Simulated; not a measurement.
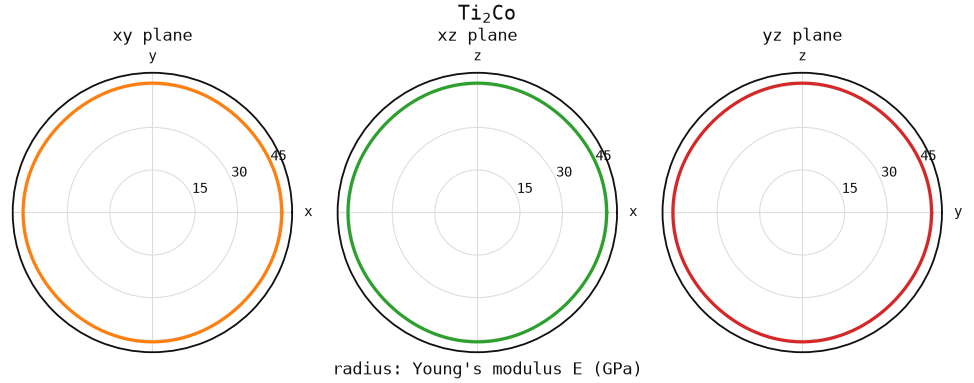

Young's modulus as a function of direction in the xy, xz and yz planes for Ti₂Co, space group Fd-3m (No. 227).

Over all directions E runs from 45 to 46 GPa, a ratio of 1.02, so the solid is nearly isotropic. E is 46 GPa along x, y and z alike, and 45 GPa along the body diagonal x + y + z. The Hill averages are K = 133 GPa and G = 16 GPa with the ions clamped, Poisson's ratio 0.44; K/G = 8.55, above Pugh's empirical 1.75, a sign of ductile behaviour in a metal.

Calculation: elastic stress-strain coefficients at zero temperature from small strains of the given cell, Voigt order xx yy zz yz xz xy, Cartesian axes of the cell vectors; plane waves with PAW datasets, Γ-centred k mesh. Level: LDA, collinear spin. The state reached is ferromagnetic.

| setting | value |
| --- | --- |
| wave cutoff | 420 eV |
| k mesh | 10×10×10 |
| occupations | Gaussian |
| smearing width | 0.2 eV |
| ions | clamped |
| strain amplitude | 0.005 |

The given structure:
```xyz
6
Lattice="0.0000 3.4343 3.4343 3.4343 0.0000 3.4343 3.4343 3.4343 0.0000" Properties=species:S:1:pos:R:3 pbc="T T T"
Ti    0.8586    0.8586    0.8586
Ti    0.8586    2.5757    2.5757
Ti    2.5757    2.5757    0.8586
Ti    2.5757    0.8586    2.5757
Co    3.4343    3.4343    3.4343
Co    5.1514    5.1514    5.1514
```

Keep in mind: metal sensitive to the k mesh.

Time and hardware: the LDA elastic-constant run behind this (6 atoms in its input) took 4.3 min of wall time on 2 threads of Arm Neoverse V2, with a peak memory of 1.2 GiB. Launch command: `dft run input.yaml --threads 2 --pin off --max-ram 6144MiB --backend cpu --events-out ev --progress --plain --runs-dir out`. The host was shared, and the program was a development build.
